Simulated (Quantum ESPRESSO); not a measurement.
# Angle-resolved view of the (100) face of fcc Al (6-atom slab), part 4 of 7

How far below the vacuum do the levels of the (100) face of fcc Al (6-atom slab) lie, and where along the normal do they sit?

What experiments report for this system:
- Work function, clean Al(100): 4.41 eV (quoted literature experimental value). Quoted in “Microstructure, Corrosion and Mechanical Properties of TiC Particles/Al-5Mg Composite Fillers for Tungsten Arc Welding of 5083 Aluminum Alloy”, 2019, pmc:6766326.
- Band energy, surface-state band bottom at Gamma-bar, energy below Fermi level: 2.76 eV (angle-resolved UPS (He I); sputtered and annealed clean single-crystal surface; Band bottom from a parabolic fit to the photoemission dispersion; Table II credits the experimental values to ref. 10). Quoted in “Theoretical analysis of the electronic structure of the stable and metastable c(2x2) phases of Na on Al(001): Comparison with angle-resolved ultra-violet photoemission spectra”, 1998, arxiv:cond-mat/9808012.

Quantum ESPRESSO 7.5; DFT, PBEsol, plane waves, ultrasoft GBRV pseudopotentials, scalar-relativistic.

So far, work function, upper face (eV): step 5 (planar potential and vacuum level) 4.33.

### 6. Projected DOS and spectra

projwfc.x splits the states by atom and shell, which the spectra need, since each shell has its own cross section.

projwfc.in

```
&projwfc
  prefix = 'pes'
  outdir = './tmp'
  filpdos = 'pes'
  ngauss = 0
  degauss = 0.01102
  DeltaE = 0.05
  Emin = -28.18
  Emax = 13.82
/
```

Command:

```bash
OMP_NUM_THREADS=1 mpirun -n 8 projwfc.x -in projwfc.in > projwfc.out
```

Log:

```text
[banner, memory and clock lines left out]
Program PROJWFC v.7.5 starts

          URL

     ./tmp/pes.save/

     IMPORTANT: XC functional enforced from input :
     Exchange-correlation= PBESOL
                           (   1   4  10   8   0   0   0)
     Any further DFT definition will be discarded
     Please, verify this is what you really want

     negative rho (up, down):  1.386E-04 0.000E+00

     Gaussian broadening (read from input): ngauss,degauss=   0    0.011020

     Calling projwave ....
     one sub-group per band group will be used

     linear algebra parallelized on   4 procs

  Problem Sizes
  natomwfc =           24
  nx       =           12
  nbnd     =           17
  nkstot   =           55
  npwx     =          728
  nkb      =           54

     Atomic states used for projection
     (read from pseudopotential files):

     state #   1: atom   1 (Al ), wfc  1 (l=0 m= 1)
     state #   2: atom   1 (Al ), wfc  2 (l=1 m= 1)
     state #   3: atom   1 (Al ), wfc  2 (l=1 m= 2)
     state #   4: atom   1 (Al ), wfc  2 (l=1 m= 3)
     state #   5: atom   2 (Al ), wfc  1 (l=0 m= 1)
     state #   6: atom   2 (Al ), wfc  2 (l=1 m= 1)
     state #   7: atom   2 (Al ), wfc  2 (l=1 m= 2)
     state #   8: atom   2 (Al ), wfc  2 (l=1 m= 3)
     state #   9: atom   3 (Al ), wfc  1 (l=0 m= 1)
     state #  10: atom   3 (Al ), wfc  2 (l=1 m= 1)
     state #  11: atom   3 (Al ), wfc  2 (l=1 m= 2)
     state #  12: atom   3 (Al ), wfc  2 (l=1 m= 3)
     state #  13: atom   4 (Al ), wfc  1 (l=0 m= 1)
     state #  14: atom   4 (Al ), wfc  2 (l=1 m= 1)
     state #  15: atom   4 (Al ), wfc  2 (l=1 m= 2)
     state #  16: atom   4 (Al ), wfc  2 (l=1 m= 3)
     state #  17: atom   5 (Al ), wfc  1 (l=0 m= 1)
     state #  18: atom   5 (Al ), wfc  2 (l=1 m= 1)
     state #  19: atom   5 (Al ), wfc  2 (l=1 m= 2)
     state #  20: atom   5 (Al ), wfc  2 (l=1 m= 3)
     state #  21: atom   6 (Al ), wfc  1 (l=0 m= 1)
     state #  22: atom   6 (Al ), wfc  2 (l=1 m= 1)
     state #  23: atom   6 (Al ), wfc  2 (l=1 m= 2)
     state #  24: atom   6 (Al ), wfc  2 (l=1 m= 3)

 k =   0.0000000000  0.0000000000  0.0000000000
==== e(   1) =    -9.11520 eV ====
     psi = 0.242*[#   9]+0.242*[#  13]+0.154*[#   5]+0.154*[#  17]+0.049*[#   1]
          +0.049*[#  21]+0.027*[#   2]+0.027*[#  22]+0.022*[#   6]+0.022*[#  18]
          +0.003*[#  10]+0.003*[#  14]
    |psi|^2 = 0.994
==== e(   2) =    -8.44593 eV ====
     psi = 0.181*[#   5]+0.181*[#  17]+0.131*[#  10]+0.131*[#  14]+0.103*[#   1]
          +0.103*[#  21]+0.040*[#   9]+0.040*[#  13]+0.037*[#   2]+0.037*[#  22]
          +0.004*[#   6]+0.004*[#  18]
    |psi|^2 = 0.994
==== e(   3) =    -7.30932 eV ====
     psi = 0.152*[#   6]+0.152*[#  18]+0.138*[#   1]+0.138*[#  21]+0.090*[#  10]
          +0.090*[#  14]+0.054*[#   9]+0.054*[#  13]+0.051*[#   5]+0.051*[#  17]
          +0.012*[#   2]+0.012*[#  22]
    |psi|^2 = 0.994
==== e(   4) =    -5.88040 eV ====
     psi = 0.229*[#   6]+0.229*[#  18]+0.152*[#   1]+0.152*[#  21]+0.059*[#   9]
          +0.059*[#  13]+0.054*[#  10]+0.054*[#  14]+0.002*[#   2]+0.002*[#   5]
          +0.002*[#  17]+0.002*[#  22]
    |psi|^2 = 0.995
==== e(   5) =    -4.04662 eV ====
     psi = 0.177*[#  10]+0.177*[#  14]+0.144*[#   1]+0.144*[#  21]+0.055*[#   5]
          +0.055*[#  17]+0.054*[#   6]+0.054*[#  18]+0.050*[#   2]+0.050*[#  22]
          +0.014*[#   9]+0.014*[#  13]
    |psi|^2 = 0.990
==== e(   6) =    -1.86215 eV ====
     psi = 0.198*[#   2]+0.198*[#  22]+0.119*[#   1]+0.119*[#  21]+0.080*[#   9]
          +0.080*[#  13]+0.054*[#   5]+0.054*[#  17]+0.024*[#   6]+0.024*[#  18]
          +0.006*[#  10]+0.006*[#  14]
    |psi|^2 = 0.964
==== e(   7) =    -0.33976 eV ====
     psi = 0.244*[#   2]+0.244*[#  22]+0.111*[#  10]+0.111*[#  14]+0.085*[#   6]
          +0.085*[#  18]+0.049*[#   1]+0.049*[#  21]+0.001*[#   9]+0.001*[#  13]

    |psi|^2 = 0.982
==== e(   8) =     2.51267 eV ====
     psi = 0.185*[#   2]+0.185*[#  22]+0.114*[#   9]+0.114*[#  13]+0.104*[#   5]
          +0.104*[#  17]+0.009*[#   6]+0.009*[#  18]+0.009*[#  10]+0.009*[#  14]
          +0.002*[#   1]+0.002*[#  21]
    |psi|^2 = 0.847
==== e(   9) =     4.52870 eV ====
     psi = 0.129*[#   2]+0.129*[#  22]+0.127*[#   5]+0.127*[#  17]+0.034*[#   1]
          +0.034*[#  21]+0.024*[#   6]+0.023*[#  10]+0.023*[#  14]+0.024*[#  18]
          +0.003*[#   9]+0.003*[#  13]
    |psi|^2 = 0.681
==== e(  10) =     5.85963 eV ====
     psi = 0.046*[#   6]+0.046*[#  18]+0.036*[#   9]+0.036*[#  13]+0.033*[#   2]
          +0.033*[#  22]+0.024*[#   1]+0.024*[#  21]+0.006*[#   5]+0.006*[#  17]

    |psi|^2 = 0.292
==== e(  11) =     6.11679 eV ====
     psi = 0.014*[#   5]+0.014*[#  17]+0.007*[#  10]+0.007*[#  14]+0.005*[#   9]
          +0.005*[#  13]+0.003*[#   2]+0.003*[#  22]
    |psi|^2 = 0.058
==== e(  12) =     7.29520 eV ====

    |psi|^2 = 0.000
==== e(  13) =     7.49316 eV ====
     psi = 0.146*[#  11]+0.146*[#  12]+0.146*[#  15]+0.146*[#  16]+0.086*[#   7]
          +0.086*[#   8]+0.086*[#  19]+0.086*[#  20]+0.015*[#   3]+0.015*[#   4]
          +0.015*[#  23]+0.015*[#  24]
    |psi|^2 = 0.988
==== e(  14) =     7.49317 eV ====
     psi = 0.146*[#  11]+0.146*[#  12]+0.146*[#  15]+0.146*[#  16]+0.086*[#   7]
          +0.086*[#   8]+0.086*[#  19]+0.086*[#  20]+0.015*[#   3]+0.015*[#   4]
          +0.015*[#  23]+0.015*[#  24]
    |psi|^2 = 0.988
==== e(  15) =     7.82500 eV ====
     psi = 0.018*[#   9]+0.018*[#  13]+0.012*[#  10]+0.012*[#  14]+0.008*[#   5]
          +0.008*[#  17]+0.007*[#   6]+0.007*[#  18]+0.002*[#   2]+0.002*[#  22]
          +0.002*[#   1]+0.002*[#  21]
    |psi|^2 = 0.096
==== e(  16) =     7.91401 eV ====
     psi = 0.029*[#   6]+0.028*[#   9]+0.028*[#  13]+0.029*[#  18]+0.015*[#   1]
          +0.015*[#  21]+0.014*[#   2]+0.014*[#  22]+0.010*[#   5]+0.010*[#  17]
          +0.004*[#  10]+0.004*[#  14]
    |psi|^2 = 0.199
[...]
psi = 0.152*[#   7]+0.152*[#   8]+0.152*[#  19]+0.152*[#  20]+0.054*[#   3]
          +0.054*[#   4]+0.054*[#  23]+0.054*[#  24]+0.037*[#  11]+0.037*[#  12]
          +0.037*[#  15]+0.037*[#  16]
[...]
k =   0.0000000000  0.0555555556  0.0000000000
[...]
+0.045*[#  21]+0.026*[#   2]+0.026*[#  22]+0.022*[#   6]+0.022*[#  18]
[...]
+0.002*[#   3]+0.002*[#   4]+0.002*[#  23]+0.002*[#  24]
[...]
+0.001*[#  11]+0.001*[#  12]+0.001*[#  15]+0.001*[#  16]
[...]
+0.001*[#  11]+0.001*[#  12]+0.001*[#  15]+0.001*[#  16]
[...]
+0.001*[#  22]
[...]
+0.003*[#  24]
[...]
+0.001*[#   9]+0.001*[#  13]+0.001*[#  23]+0.001*[#  24]
[...]
+0.003*[#  13]
[...]
+0.006*[#   8]+0.006*[#  19]+0.006*[#  20]
[...]
+0.001*[#   1]+0.001*[#  21]
[...]
+0.001*[#  24]
[...]
+0.004*[#  21]+0.003*[#   9]+0.003*[#  13]
[...]
+0.015*[#  23]+0.015*[#  24]
[...]
+0.003*[#  13]+0.002*[#   5]+0.002*[#  17]
[...]
+0.002*[#  21]+0.002*[#  22]
[...]
k =   0.0000000000  0.1111111111  0.0000000000
[...]
+0.005*[#  23]+0.005*[#  24]+0.002*[#  10]+0.002*[#  14]
[...]
+0.004*[#  15]+0.004*[#  16]+0.003*[#   6]+0.003*[#  18]
[...]
+0.004*[#   7]+0.004*[#   8]+0.004*[#  19]+0.004*[#  20]
[...]
+0.002*[#   7]+0.002*[#   8]+0.002*[#  19]+0.002*[#  20]
[...]
+0.004*[#  15]+0.004*[#  16]+0.001*[#   9]+0.001*[#  13]
[...]
+0.004*[#  10]+0.004*[#  14]+0.003*[#   6]+0.003*[#  18]
[...]
+0.018*[#  22]+0.002*[#   9]+0.002*[#  13]
[...]
+0.005*[#  13]+0.003*[#   2]+0.003*[#  22]
[...]
+0.001*[#  21]
[...]
k =   0.0000000000  0.1666666667  0.0000000000
[...]
+0.008*[#  23]+0.008*[#  24]+0.002*[#  10]+0.002*[#  14]
[...]
+0.007*[#  15]+0.007*[#  16]+0.002*[#   6]+0.002*[#  18]
[...]
+0.008*[#   7]+0.008*[#   8]+0.008*[#  19]+0.008*[#  20]
[...]
+0.007*[#  16]+0.003*[#   5]+0.003*[#  17]
[...]
+0.001*[#  11]+0.001*[#  12]+0.001*[#  15]+0.001*[#  16]
[...]
+0.005*[#  10]+0.005*[#  14]+0.005*[#  19]+0.005*[#  20]
[...]
+0.006*[#  23]+0.006*[#  24]+0.001*[#   5]+0.001*[#  17]
[...]
+0.031*[#  13]+0.027*[#   5]+0.027*[#  17]
[...]
+0.006*[#  20]
[...]
+0.001*[#   8]+0.001*[#  19]+0.001*[#  20]
[...]
k =   0.0000000000  0.2222222222  0.0000000000
[...]
+0.012*[#  16]+0.003*[#   5]+0.003*[#  17]
[...]
+0.022*[#  21]+0.017*[#   9]+0.017*[#  13]
[...]
+0.005*[#  14]+0.003*[#   6]+0.003*[#  18]
[...]
k =   0.0000000000  0.2777777778  0.0000000000
[...]
+0.016*[#  16]+0.004*[#   5]+0.004*[#  17]
[...]
+0.007*[#  20]+0.002*[#  10]+0.002*[#  14]
[...]
+0.002*[#   8]+0.002*[#  19]+0.002*[#  20]
[...]
+0.002*[#  24]+0.001*[#   6]+0.001*[#  18]
[...]
k =   0.0000000000  0.3333333333  0.0000000000
[...]
k =   0.0000000000  0.3888888889  0.0000000000
[...]
+0.001*[#  17]
[...]
+0.008*[#  18]
[...]
k =   0.0000000000  0.4444444444  0.0000000000
[...]
k =   0.0000000000 -0.5000000000  0.0000000000
[...]
k =   0.0555555556  0.0555555556  0.0000000000
[...]
+0.003*[#  13]
[...]
+0.001*[#  24]
[...]
k =   0.0555555556  0.1111111111  0.0000000000
[...]
k =   0.0555555556  0.1666666667  0.0000000000
[...]
+0.002*[#   4]+0.002*[#  23]+0.002*[#  24]
[...]
+0.013*[#  24]+0.003*[#   6]+0.003*[#  18]
[...]
k =   0.0555555556  0.2222222222  0.0000000000
[...]
+0.012*[#  16]+0.003*[#   5]+0.003*[#  17]
[...]
+0.021*[#  21]+0.017*[#   9]+0.017*[#  13]
[...]
+0.002*[#   4]+0.002*[#  23]+0.002*[#  24]
[...]
k =   0.0555555556  0.2777777778  0.0000000000
[...]
+0.017*[#  16]+0.004*[#   5]+0.004*[#  17]
[...]
+0.010*[#  20]+0.002*[#  10]+0.002*[#  14]
[...]
psi = 0
[... cut ...]
 10]
[...]
+0.017*[#  20]+0.005*[#   1]+0.005*[#  21]
[...]
k =   0.2777777778  0.3333333333  0.0000000000
[...]
+0.006*[#   2]+0.006*[#  22]
[...]
k =   0.2777777778  0.3888888889  0.0000000000
[...]
+0.005*[#   6]+0.005*[#  18]
[...]
+0.016*[#   2]+0.016*[#  22]
[...]
+0.002*[#  19]+0.002*[#  20]
[...]
+0.004*[#  19]+0.004*[#  20]
[...]
+0.004*[#  11]+0.004*[#  12]+0.004*[#  15]+0.004*[#  16]
[...]
+0.007*[#   9]+0.007*[#  13]+0.005*[#   1]+0.005*[#  21]
[...]
+0.002*[#   2]+0.002*[#  22]+0.002*[#   9]+0.002*[#  13]
[...]
+0.020*[#   5]+0.020*[#  17]+0.007*[#   2]+0.007*[#  22]
[...]
+0.005*[#   5]+0.005*[#  17]+0.003*[#   1]+0.003*[#  21]
    |psi|^2 = 0.912
==== e(  17) =     5.93187 eV ====
     psi = 0.083*[#   1]+0.083*[#  21]+0.076*[#  11]+0.076*[#  12]+0.076*[#  15]
[...]
+0.007*[#  19]+0.007*[#  20]+0.002*[#   2]+0.002*[#  22]
    |psi|^2 = 0.816

 k =   0.2777777778  0.4444444444  0.0000000000
==== e(   1) =    -4.24273 eV ====
     psi = 0.098*[#  11]+0.098*[#  12]+0.098*[#  15]+0.098*[#  16]+0.086*[#   9]
[...]
+0.004*[#   6]+0.004*[#  18]
    |psi|^2 = 0.994
==== e(   2) =    -3.59304 eV ====
     psi = 0.095*[#   7]+0.095*[#   8]+0.095*[#  19]+0.095*[#  20]+0.089*[#   5]
[...]
+0.014*[#   2]+0.014*[#  22]
    |psi|^2 = 0.994
==== e(   3) =    -2.49116 eV ====
     psi = 0.078*[#   1]+0.078*[#  21]+0.060*[#   3]+0.060*[#   4]+0.060*[#  23]
[...]
+0.023*[#   5]+0.023*[#  17]+0.010*[#   2]+0.010*[#  22]
    |psi|^2 = 0.993
==== e(   4) =    -2.33389 eV ====
     psi = 0.107*[#  11]+0.107*[#  12]+0.107*[#  15]+0.107*[#  16]+0.071*[#   9]
[...]
+0.049*[#   5]+0.049*[#  17]+0.011*[#   3]+0.011*[#   4]+0.011*[#  23]
          +0.011*[#  24]+0.010*[#   1]+0.010*[#  21]+0.004*[#   6]+0.004*[#  18]
          +0.003*[#   2]+0.003*[#  22]
    |psi|^2 = 0.991
==== e(   5) =    -1.68133 eV ====
     psi = 0.098*[#   7]+0.098*[#   8]+0.098*[#  19]+0.098*[#  20]+0.095*[#   5]
          +0.095*[#  17]+0.046*[#   3]+0.046*[#   4]+0.046*[#  23]+0.046*[#  24]
          +0.026*[#   9]+0.026*[#  13]+0.022*[#  11]+0.022*[#  12]+0.022*[#  15]
          +0.022*[#  16]+0.021*[#   1]+0.021*[#  21]+0.013*[#  10]+0.013*[#  14]
          +0.006*[#   2]+0.006*[#  22]+0.001*[#   6]+0.001*[#  18]
    |psi|^2 = 0.987
==== e(   6) =    -1.09987 eV ====
     psi = 0.092*[#   6]+0.092*[#  18]+0.078*[#   3]+0.078*[#   4]+0.078*[#  23]
          +0.078*[#  24]+0.075*[#   1]+0.075*[#  21]+0.050*[#   9]+0.050*[#  13]
          +0.042*[#  11]+0.042*[#  12]+0.042*[#  15]+0.042*[#  16]+0.031*[#  10]
          +0.031*[#  14]+0.004*[#   7]+0.004*[#   8]+0.004*[#  19]+0.004*[#  20]

    |psi|^2 = 0.990
==== e(   7) =    -0.58674 eV ====
     psi = 0.080*[#   1]+0.080*[#  21]+0.066*[#   3]+0.066*[#   4]+0.066*[#  23]
          +0.066*[#  24]+0.058*[#   9]+0.058*[#  1
```

It took 1 s on 8 MPI ranks of Arm Neoverse V2, shared host.

This step gave:

| Property | Result |
| --- | --- |
| share of occupied states in no projected shell | 0.0146 of the occupied states in the window |
| DOS at the Fermi level | 2.447 states/eV/cell |

The DOS has structure finer than the step of the table below, so its rows give means over 0.5 eV, whole bins alone (the curve runs from -11.4 to 1.64 eV). Peaks (eV: height): total -8.16: 1.38, -6.26: 1.86, -5.56: 2.23, -3.16: 2.62, -2.36: 2.96, -1.26: 2.89, 1.04: 3.29; Al 3p -5.56: 1.45, -3.06: 1.74, -2.36: 1.98, -1.26: 2.00, -0.16: 1.92, 0.44: 2.02, 1.04: 2.16; Al 3s -5.56: 0.768, -4.86: 0.664, -3.16: 0.886, -2.36: 0.932, -1.26: 0.821, 0.14: 0.806, 1.04: 0.887.

DOS against E, zero at the Fermi level; means over each step; values in states/eV/cell:

```tsv
E (eV)	total	Al 3p	Al 3s
-11.0	0.132	0.0271	0.103
-10.5	0.388	0.141	0.245
-10.0	0.671	0.316	0.351
-9.5	0.723	0.399	0.320
-9.0	0.975	0.571	0.399
-8.5	0.993	0.609	0.379
-8.0	1.10	0.697	0.395
-7.5	1.44	0.915	0.514
-7.0	1.39	0.897	0.483
-6.5	1.51	0.983	0.517
-6.0	1.36	0.893	0.463
-5.5	1.95	1.27	0.668
-5.0	1.73	1.14	0.582
-4.5	1.84	1.21	0.620
-4.0	1.84	1.24	0.582
-3.5	2.11	1.34	0.731
-3.0	2.31	1.54	0.734
-2.5	2.40	1.61	0.756
-2.0	2.31	1.67	0.602
-1.5	2.48	1.73	0.691
-1.0	2.69	1.85	0.753
-0.5	2.37	1.69	0.601
0.0	2.55	1.74	0.702
0.5	2.69	1.85	0.705
1.0	2.93	1.92	0.799
```

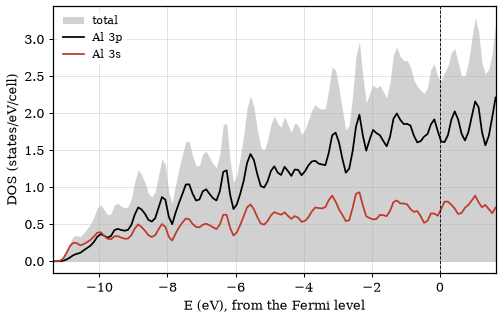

DOS, plotted against E.

This run's widths, added to any smearing of the DOS itself: Gaussian 0.3 eV, Lorentzian 0.1 eV plus 0.05 an eV of depth. Intensity against binding energy, zero at the Fermi level; values in % of the maximum within 13 eV:

```tsv
binding energy (eV)	21.2 eV	60 eV	600 eV	1486.7 eV	9251.7 eV
-1	2.17	2.07	2.19	2.22	2.23
0	43.7	44.4	43.7	42.9	42.2
1	97.3	98.6	97.3	97.2	97.4
2	87.9	87.5	87.4	85.9	83.9
3	87.9	79.2	89.3	92.3	94.1
4	71.6	61.4	73.4	76.9	79.0
5	69.0	57.6	71.0	74.8	77.0
6	57.8	46.9	59.9	63.7	66.2
7	52.8	41.5	55.0	59.2	62.1
8	41.8	31.1	44.2	48.7	52.1
9	34.7	24.0	37.4	42.6	46.8
10	24.1	14.7	26.8	32.4	37.4
11	8.74	4.78	10.0	12.9	15.5
```

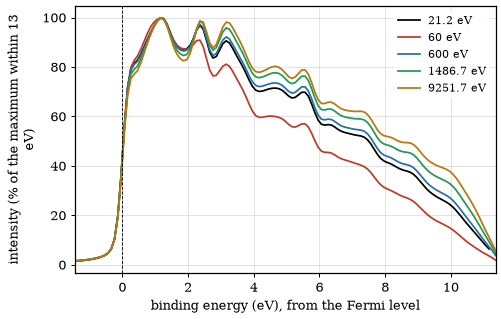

Intensity against binding energy.

Maxima picked by a test of local sharpness, so broad peaks and shoulders can be missing; peaks within 0.45 eV of a curve's cut are left out. Valence peaks, by row:

```tsv
photon energy (eV)	binding energy (eV)	height (% of the maximum within 13 eV)	main shell	its share (%)
21.2	5.535	70.01	Al 3s	68.88
21.2	4.635	71.51	Al 3s	67.28
21.2	3.185	90.64	Al 3s	65.95
21.2	2.385	96.99	Al 3s	63.76
21.2	1.185	100	Al 3s	58.17
60	5.535	57.18	Al 3s	53.07
60	4.485	60.19	Al 3p	51.48
60	3.135	81.14	Al 3p	53.9
60	2.335	91.16	Al 3p	56.74
60	1.185	100	Al 3p	64.52
600	5.535	72.21	Al 3s	72.42
600	4.635	73.59	Al 3s	71.29
600	3.185	92.22	Al 3s	70.32
600	2.385	97.46	Al 3s	68.24
600	1.185	100	Al 3s	63.82
1487	6.285	63.1	Al 3s	85.28
1487	5.535	76.54	Al 3s	85.53
1487	4.635	77.72	Al 3s	85.09
1487	3.185	95.97	Al 3s	84.68
1487	2.385	98.85	Al 3s	83.33
1487	1.185	100	Al 3s	81.16
9252	6.335	65.9	Al 3s	97.31
9252	5.535	79.08	Al 3s	97.32
9252	4.635	80.3	Al 3s	97.26
9252	3.185	98.36	Al 3s	97.21
9252	2.385	99.08	Al 3s	96.91
9252	1.185	100	Al 3s	96.56
```

Shapes are the site's partial DOS without matrix elements, which overweights lines from ligand s bands. Table of intensity by emission energy less the core level's binding energy, zero at the Fermi level; read off at these points; values in % of the unpolarised maximum:

```tsv
emission energy less the core level's binding energy (eV)	Al K-beta	Al K-beta, E along x	Al K-beta, E along y	Al K-beta, E along z	Al L2,3
-10.0	18.0	18.4	18.4	17.2	39.1
-8.0	41.7	42.8	42.8	39.4	55.9
-6.0	59.9	62.0	62.0	55.5	72.2
-4.0	74.9	80.1	80.1	64.7	85.5
-2.4	92.6	95.9	95.9	85.9	96.6
-2.0	96.2	94.8	94.8	98.9	91.7
-1.3	99.9	93.6	93.6	113	98.8
-1.2	99.9	93.2	93.2	113	99.7
0.0	53.6	50.4	50.4	59.9	43.5
```

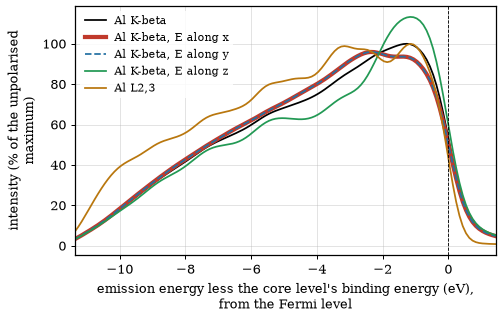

Intensity, plotted against emission energy less the core level's binding energy.

Window up to 1.6 eV. Shell moments, by row:

```tsv
element	shell	occupied states an atom	centre of occupied part (eV)	rms width of occupied part (eV)	centre up to the window's top (eV)	rms width up to the window's top (eV)
Al	3s	0.9829	-4.686	2.942	-3.711	3.406
Al	3p	1.969	-4.003	2.725	-2.986	3.136
```

The spectra weight each projected shell by its atomic cross section (Dirac–Hartree–Slater) and angular factor, for unpolarised light with the analyser at 90° from the beam. Broadening, on top of any smearing of the DOS itself: a Gaussian of 0.3 eV and a Lorentzian of 0.1 eV plus 0.05 times the binding energy (full widths), Fermi edge at 20 K. Each atom is damped by exp[−depth/(λ cos θ)], θ = 75° from the normal, λ from the universal curve. Curves are cut 10 eV under the photon energy, above any shell that the free atom's threshold puts out of reach, or at the lower edge of the window: 11.2 eV at 21.2 eV, 11.4 eV at 60 eV, 11.4 eV at 600 eV, 11.4 eV at 1486.7 eV and 11.4 eV at 9251.7 eV. Dipole terms alone, which is rough above 3 keV; no background, satellites or final-state effects.

Share of each shell in the spectrum's area (%), by photon energy:

```tsv
shell	21.2 eV	60 eV	600 eV	1486.7 eV	9251.7 eV
Al 3s	64.9	44.7	69.5	84.3	97.2
Al 3p	35.1	55.3	30.5	15.7	2.8
```

At the Fermi level the DOS is 2.45 states/eV a cell, and on the broadened curves Al 3p holds 68 % of the total there.

[end of part 4 of 7]

[Logs are printed without paths, hosts, clocks, repeated set-up lines and the standing remarks that a program may print on its own settings, such as how far it seeks lower states.]

[Hosts, paths, dates, database ids (printed as entryN), source tags and the programs' standing remarks are cut or masked in the printed files.]

[Maps of the electrostatic potential energy from the unnamed code leave out the sawtooth potential of an applied field or a dipole correction, so their vacuum need not be flat; work functions include it.]
